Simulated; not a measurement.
**Geometry relaxation of Al12H2C (part 1 of 3)**

The run: geometry relaxation of Al12H2C (slab, 15 atoms in the cell). Method and program: DFT PBE, scalar-relativistic, plane waves, PAW, no spin polarisation.

The structure derives from an entry of the Crystallography Open Database. The input holds or restrains some coordinates. Forces given for the steps count only the free coordinates. It belongs to a series of runs on one base structure; here: CH2 put at a top Al site.

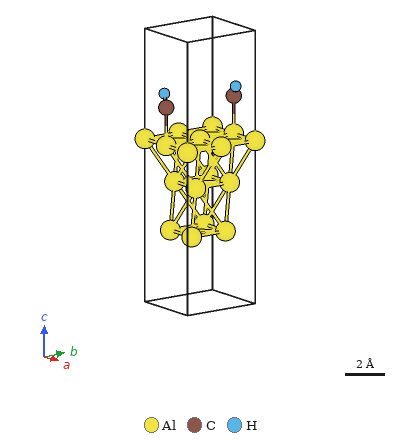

Figure 1. The structure as given in the input (ball-and-stick view of the cell of the calculation, with the vacuum cut short, seen slightly off an axis). An atom can appear more than once, as a periodic image.

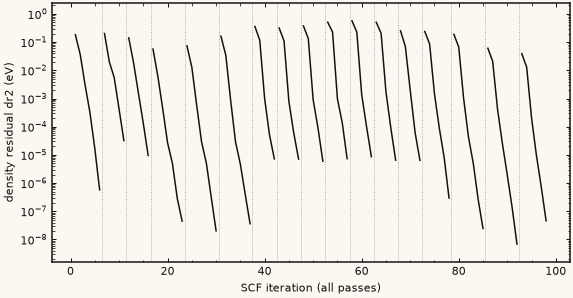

Figure 2. Convergence of the self-consistent field: density residual dr2 against the SCF iteration. The dotted lines part the SCF passes of the relaxation: geometry steps, rejected trials and re-solves on a re-selected basis. The 17 passes take 5 to 7 iterations each, 98 in all.

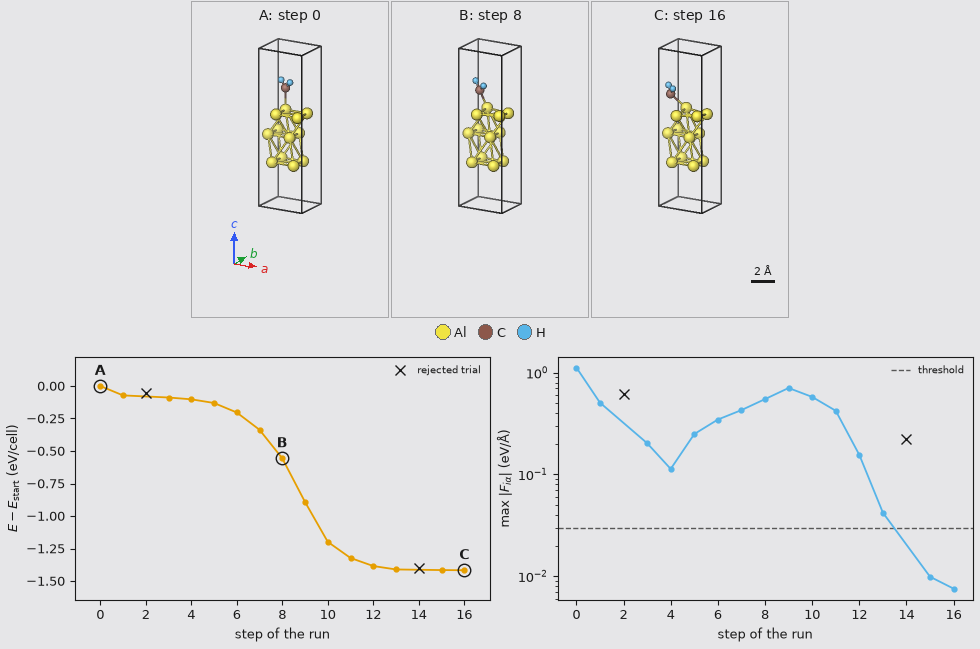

Figure 3. Frames of the restrained relaxation (ball-and-stick view of the cell of the calculation, with the vacuum cut short (origin shifted), seen slightly off an axis) above the curves, on which the letters mark them (the first geometry is step 0 here and step 1 in the log).

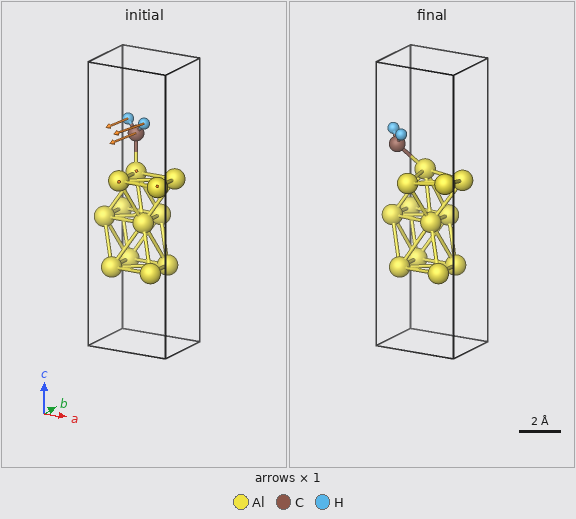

Figure 4. Before (left) and after (right) the restrained relaxation, at one scale (ball-and-stick view of the cell of the calculation, with the vacuum cut short (origin shifted), seen slightly off an axis). The orange arrows give the displacements, at true length. H15 moves most: 1.73 Å. By element the largest moves are H 1.73 Å, C 1.52 Å, Al 0.21 Å. The cell stays as it was. Among the contacts that change: Al9–C13 3.476 → 2.006 Å, Al5–Al12 2.831 → 2.993 Å, Al5–Al11 2.831 → 2.674 Å, Al9–Al11 2.857 → 2.996 Å. New bonds form: Al9–C13 (3.48 → 2.01 Å). Among the angles that change: Al12–C13–H14 124.0° → 109.3°, Al12–C13–H15 124.0° → 117.2°, H14–C13–H15 112.0° → 108.6°. The energy falls by 1.417 eV per cell of the calculation in 16 geometry steps. Largest force component: 1.1 eV/Å at the start, 0.0076 eV/Å at the end. The line search rejected the trial steps at points 2, 14 (counted from 0) and went back. (Atoms are counted from 1 in the order of the input.)

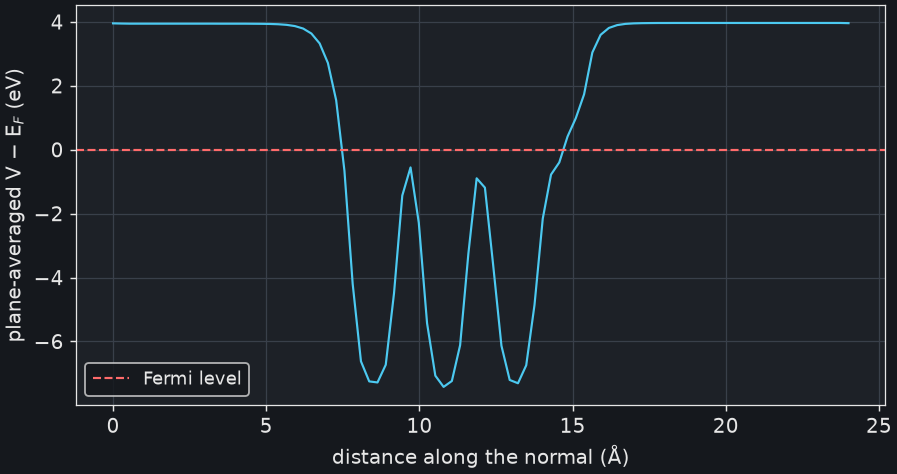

Figure 5. Plane average of the electrostatic potential energy of an electron across the cell, from the Fermi level. The vacuum level lies 3.97 eV above the Fermi level on the upper side and 3.94 eV on the lower.

These pictures come from the run below.

## Input
```yaml
crystal:
  lattice:
    - [5.714302768, 0.0, 0.0]
    - [-2.857151384, 4.948731362, 0.0]
    - [0.0, 0.0, 24.2752289373]
  atoms:
    - { symbol: Al, position: [0.3333333333, 0.1666666667, 0.3501511776] }
    - { symbol: Al, position: [0.3333333333, 0.6666666667, 0.3501511776] }
    - { symbol: Al, position: [0.8333333333, 0.1666666667, 0.3501511776] }
    - { symbol: Al, position: [0.8333333333, 0.6666666667, 0.3501511776] }
    - { symbol: Al, position: [0.6666666667, 0.3333333333, 0.4449362006] }
    - { symbol: Al, position: [0.6666666667, 0.8333333333, 0.4449362006] }
    - { symbol: Al, position: [0.1666666667, 0.3333333333, 0.4449362006] }
    - { symbol: Al, position: [0.1666666667, 0.8333333333, 0.4449362006] }
    - { symbol: Al, position: [0.0, 0.5, 0.5397113726] }
    - { symbol: Al, position: [0.0, 0.0, 0.5397113726] }
    - { symbol: Al, position: [0.5, 0.5, 0.5397113726] }
    - { symbol: Al, position: [0.5, 0.0, 0.5397113726] }
    - { symbol: C, position: [0.5, 0.0, 0.6212759998] }
    - { symbol: H, position: [0.374220839, 0.0517510309, 0.6463847338] }
    - { symbol: H, position: [0.625779161, -0.0517510309, 0.6463847338] }
basis:
  ecutwfc: 420
kpoints:
  mp_grid: { grid: [6, 6, 1] }
hamiltonian:
  xc: pbe
scf:
  occupations: { method: gaussian, width: 0.1 }
output:
  forces: true
  eigenvalues: true
relax:
  adjacent_minimum: "off"
  f_tol: 0.03
  max_steps: 70
  constraints: [{ sites: [0, 1, 2, 3] }]
efield:
  axis: 3
  dipole_correction: true
  ramp_width: 0.04
```

Launch command:
```bash
dft run input.yaml --threads 4 --pin off --max-ram 10240MiB --backend cpu --events-out ev --progress --plain --runs-dir out
```

## Output
```
Engine: dft, x86_64-unknown-linux-gnu
Pseudopotentials: kind: paw
Pseudopotential: Al, paw, valence charge 3, recommended cutoff 420 eV (normal), Al.paw
Pseudopotential: C, paw, valence charge 4, recommended cutoff 420 eV (normal), C.paw
Pseudopotential: H, paw, valence charge 1, recommended cutoff 420 eV (normal), H.paw
Functional definition: PBE
  parameter kappa = 0.804
  parameter beta = 0.06672455060314922
  exchange = pbe_x(kappa = kappa, mu = beta*pi^2/3)
  correlation = pbe_c(beta = beta)
Crystal: 15 atoms, lattice volume = 686.468 Å³
Basis set: ecut = 420 eV, 13473 PW (Γ), exchange–correlation on 80×80×360 points (8 copies of the dense FFT grid, shifted against one another)
Bands: 36, of which v1, the nominal top of the filled ones, is band 21 counted from 1 (20 counted from 0)
Symmetry: 1 space group operations
Space group: P1 (ITA 1), of the structure as read, at distance tolerance 8.8e-5 Å
k-points: 20 of 36 (time reversal used)
Non-local potential: Al, projectors of the file, l = 0: 2, l = 1: 2, l = 2: 1
Non-local potential: C, projectors of the file, l = 0: 2, l = 1: 2, l = 2: 1
Non-local potential: H, projectors of the file, l = 0: 2, l = 1: 1
PAW form: soft (Blöchl's): semilocal exchange-correlation on the pseudo side does not see the compensation charge
PAW one-centre angular grid: Al, 110 points (default); XC on 64 Gauss nodes
PAW one-centre angular grid: C, 110 points (default); XC on 64 Gauss nodes
PAW one-centre angular grid: H, 110 points (default); XC on 64 Gauss nodes
Initial density: superposition of atomic densities (neutral atoms: chi_scale 0, normalization atom), corrected by the library's trained network
Initial wavefunctions: pseudopotential atomic-orbital guess
Functional: x = pbe(κ = 0.804, μ = 0.2195149727645171), c = pbe(β = 0.06672455060314922)
SCF iter   1: F=—  HF=-6728.404292 eV  |F-HF|=—  |Δ(HF+E_count)|=         —  Δρ=2.86e-3  dr2=1.83e-1  ethr=1.77e-3  p=-0.048 e·Å  D=-1.26e-2 V/Å  ΔV_dip=0.31 eV  dr2_dipole=3.07e-2  V_vac-E_F(+/−)=4.32/4.01 eV  ⟨swp⟩=13.9  Hψ=5469  notcnv=0  defer=13
efield: sawtooth ramp at fractional position 0.9783 (placed from the atoms, in the widest stretch of the axis that holds none; the zero of the levels goes with the place), width 0.0400; the density the first Hamiltonian is built on has a dipole p = -0.048 e·Å; the dipole correction subtracts the counter field D = -1.26e-2 V/Å, which shifts the + side's vacuum level by +0.31 eV against the − side's; the planar-averaged density in the ramp window peaks in size at 8.9e-6 e/Å³
preconditioner: auto → LDOS  [metal: Δε(μ)=0.074 eV  Ē_g=6.853 eV  σ=0.100 eV  W_gap=0.39  n_scr=66 (ndim 8)  ℏωp=9.2 eV  f_vac=0.566  D(μ)=6.09/eV (n_scr^D=8)  β→1.0]
SCF iter   2: F=—  HF=-6728.385351 eV  |F-HF|=—  |Δ(HF+E_count)|=   1.89e-2  Δρ=1.19e-3  dr2=3.65e-2  ethr=4.35e-4  p=-0.046 e·Å  D=-1.21e-2 V/Å  ΔV_dip=0.29 eV  dr2_dipole=9.65e-3  V_vac-E_F(+/−)=4.26/3.97 eV  ⟨swp⟩=1.2  Hψ=891  notcnv=0  defer=81
SCF iter   3: F=—  HF=-6728.385887 eV  |F-HF|=—  |Δ(HF+E_count)|=   5.37e-4  Δρ=4.09e-4  dr2=3.06e-3  ethr=8.69e-5  p=-0.052 e·Å  D=-1.37e-2 V/Å  ΔV_dip=0.33 eV  dr2_dipole=3.56e-4  V_vac-E_F(+/−)=4.28/3.95 eV  ⟨swp⟩=2.0  Hψ=918  notcnv=0  defer=81
SCF iter   4: F=—  HF=-6728.386082 eV  |F-HF|=—  |Δ(HF+E_count)|=   1.95e-4  Δρ=9.75e-5  dr2=3.20e-4  ethr=7.28e-6  p=-0.052 e·Å  D=-1.38e-2 V/Å  ΔV_dip=0.34 eV  dr2_dipole=3.81e-6  V_vac-E_F(+/−)=4.27/3.93 eV  ⟨swp⟩=2.1  Hψ=1001  notcnv=0  defer=81
iter 5 did not close the SCF: its close was put off for the readings that it lacked (scf_convergence_deferred on its scf_iter line)
SCF iter   5: F=-6728.386125 eV  HF=-6728.386126 eV  |F-HF|=1.10e-6  |Δ(HF+E_count)|=   4.34e-5  Δρ=3.20e-5  dr2=1.72e-5  ethr=7.62e-7  p=-0.053 e·Å  D=-1.39e-2 V/Å  ΔV_dip=0.34 eV  dr2_dipole=1.52e-6  V_vac-E_F(+/−)=4.27/3.93 eV  ⟨swp⟩=2.5  Hψ=1095  notcnv=0  defer=81
SCF iter   6: F=-6728.386139 eV  HF=-6728.386137 eV  |F-HF|=1.04e-6  |Δ(HF+E_count)|=   1.18e-5  Δρ=8.73e-6  dr2=5.74e-7  ethr=4.09e-8  p=-0.053 e·Å  D=-1.39e-2 V/Å  ΔV_dip=0.34 eV  dr2_dipole=2.81e-9  V_vac-E_F(+/−)=4.27/3.93 eV  ⟨swp⟩=18.4  Hψ=4671  notcnv=0
SCF 1 converged in 6 iterations: F = -6728.386139 eV  dr2 = 5.74e-7
  greatest PAW one-centre occupation: 0.668 electrons in one spin orbital (limit 2), on the C atom at site 12 (counted from 0), in its partial waves of l = 0
relax step   1: F+E_penalty+E_count = -6728.38613853 eV  Δ(F+E_penalty+E_count) = +0.000e0 eV  max|allowed force component| = 1.124e0 eV/Å  Δτ_max = 0.0000 Å  (6 SCF iters, dr2 threshold 2.25e-5 eV, accepted)
Initial density: handed on by an earlier stage of this run
Initial wavefunctions: those handed on with the density
iter 1 solved again at ethr=4.70e-4 eV; its pass at ethr=3.10e-3 eV (dr2=1.97e-1 eV) is discarded
SCF iter   1: F=—  HF=-6728.482247 eV  |F-HF|=—  |Δ(HF+E_count)|=         —  Δρ=5.49e-3  dr2=2.02e-1  ethr=4.70e-4  p=-0.053 e·Å  D=-1.39e-2 V/Å  ΔV_dip=0.34 eV  dr2_dipole=3.38e-2  V_vac-E_F(+/−)=4.28/3.94 eV  ⟨swp⟩=1.6  Hψ=2917  notcnv=0  defer=123
efield: sawtooth ramp at fractional position 0.9783 (handed on by an earlier solve), width 0.0400; the density the first Hamiltonian is built on has a dipole p = -0.053 e·Å; the dipole correction subtracts the counter field D = -1.39e-2 V/Å, which shifts the + side's vacuum level by +0.34 eV against the − side's; the planar-averaged density in the ramp window peaks in size at 9.1e-7 e/Å³
preconditioner: auto → LDOS  [metal: Δε(μ)=0.068 eV  Ē_g=6.816 eV  σ=0.100 eV  W_gap=0.37  n_scr=66 (ndim 8)  ℏωp=9.2 eV  f_vac=0.566  D(μ)=4.69/eV (n_scr^D=8)  β→1.0]
SCF iter   2: F=—  HF=-6728.461086 eV  |F-HF|=—  |Δ(HF+E_count)|=   2.12e-2  Δρ=1.11e-3  dr2=1.99e-2  ethr=4.70e-4  p=-0.064 e·Å  D=-1.67e-2 V/Å  ΔV_dip=0.41 eV  dr2_dipole=9.58e-4  V_vac-E_F(+/−)=4.35/3.95 eV  ⟨swp⟩=2.2  Hψ=1013  notcnv=0  defer=123
SCF iter   3: F=—  HF=-6728.458963 eV  |F-HF|=—  |Δ(HF+E_count)|=   2.12e-3  Δρ=3.64e-4  dr2=5.57e-3  ethr=4.73e-5  p=-0.058 e·Å  D=-1.54e-2 V/Å  ΔV_dip=0.37 eV  dr2_dipole=8.48e-4  V_vac-E_F(+/−)=4.31/3.93 eV  ⟨swp⟩=2.1  Hψ=1124  notcnv=0  defer=123
SCF iter   4: F=—  HF=-6728.458530 eV  |F-HF|=—  |Δ(HF+E_count)|=   4.34e-4  Δρ=1.40e-4  dr2=4.28e-4  ethr=1.33e-5  p=-0.058 e·Å  D=-1.52e-2 V/Å  ΔV_dip=0.37 eV  dr2_dipole=8.78e-5  V_vac-E_F(+/−)=4.30/3.93 eV  ⟨swp⟩=1.9  Hψ=909  notcnv=0  defer=123
SCF iter   5: F=-6728.458528 eV  HF=-6728.458549 eV  |F-HF|=2.04e-5  |Δ(HF+E_count)|=   1.88e-5  Δρ=3.56e-5  dr2=3.20e-5  ethr=1.88e-7  p=-0.058 e·Å  D=-1.53e-2 V/Å  ΔV_dip=0.37 eV  dr2_dipole=6.95e-6  V_vac-E_F(+/−)=4.31/3.93 eV  ⟨swp⟩=17.0  Hψ=4911  notcnv=0
SCF 2 converged in 5 iterations: F = -6728.458528 eV  dr2 = 3.20e-5
relax step   2: F+E_penalty+E_count = -6728.45852833 eV  Δ(F+E_penalty+E_count) = -7.239e-2 eV  max|allowed force component| = 5.078e-1 eV/Å  Δτ_max = 0.1448 Å  (5 SCF iters, dr2 threshold 7.89e-5 eV, accepted)
[... from here on the SCF iterations and repeated set-up lines of each step are left out, up to the last step ...]
SCF 3 converged in 5 iterations: F = -6728.436302 eV  dr2 = 9.52e-6
relax step   3: F+E_penalty+E_count = -6728.43630189 eV  Δ(F+E_penalty+E_count) = +2.223e-2 eV  max|allowed force component| = 6.135e-1 eV/Å  Δτ_max = 0.1662 Å  (5 SCF iters, dr2 threshold 1.61e-5 eV, rejected (line search))
SCF 4 converged in 7 iterations: F = -6728.474748 eV  dr2 = 4.46e-8
relax step   4: F+E_penalty+E_count = -6728.47474757 eV  Δ(F+E_penalty+E_count) = -1.622e-2 eV  max|allowed force component| = 2.030e-1 eV/Å  Δτ_max = 0.0831 Å  (7 SCF iters, accepted)
SCF 5 converged in 7 iterations: F = -6728.488659 eV  dr2 = 2.02e-8
relax step   5: F+E_penalty+E_count = -6728.48865898 eV  Δ(F+E_penalty+E_count) = -1.391e-2 eV  max|allowed force component| = 1.134e-1 eV/Å  Δτ_max = 0.1000 Å  (7 SCF iters, dr2 threshold 6.59e-6 eV, accepted)
SCF 6 converged in 7 iterations: F = -6728.516945 eV  dr2 = 3.63e-8
relax step   6: F+E_penalty+E_count = -6728.51694511 eV  Δ(F+E_penalty+E_count) = -2.829e-2 eV  max|allowed force component| = 2.496e-1 eV/Å  Δτ_max = 0.1465 Å  (7 SCF iters, dr2 threshold 2.06e-6 eV, accepted)
SCF 7 converged in 5 iterations: F = -6728.589979 eV  dr2 = 7.22e-6
relax step   7: F+E_penalty+E_count = -6728.58997917 eV  Δ(F+E_penalty+E_count) = -7.303e-2 eV  max|allowed force component| = 3.465e-1 eV/Å  Δτ_max = 0.1944 Å  (5 SCF iters, dr2 threshold 1.94e-5 eV, accepted)
SCF 8 converged in 5 iterations: F = -6728.722933 eV  dr2 = 7.08e-6
relax step   8: F+E_penalty+E_count = -6728.72293275 eV  Δ(F+E_penalty+E_count) = -1.330e-1 eV  max|allowed force component| = 4.292e-1 eV/Å  Δτ_max = 0.1951 Å  (5 SCF iters, dr2 threshold 1.00e-4 eV, accepted)
SCF 9 converged in 5 iterations: F = -6728.942562 eV  dr2 = 5.96e-6
relax step   9: F+E_penalty+E_count = -6728.94256190 eV  Δ(F+E_penalty+E_count) = -2.196e-1 eV  max|allowed force component| = 5.503e-1 eV/Å  Δτ_max = 0.1900 Å  (5 SCF iters, dr2 threshold 1.00e-4 eV, accepted)
SCF 10 converged in 5 iterations: F = -6729.277996 eV  dr2 = 7.34e-6
```

The PBE relaxation behind this (15 atoms in its input) took 2.7 min of wall time on 4 threads of Intel Xeon Platinum 8488C (Sapphire Rapids), with a peak memory of 1.3 GiB. The host was shared with other jobs. The program was a development build.
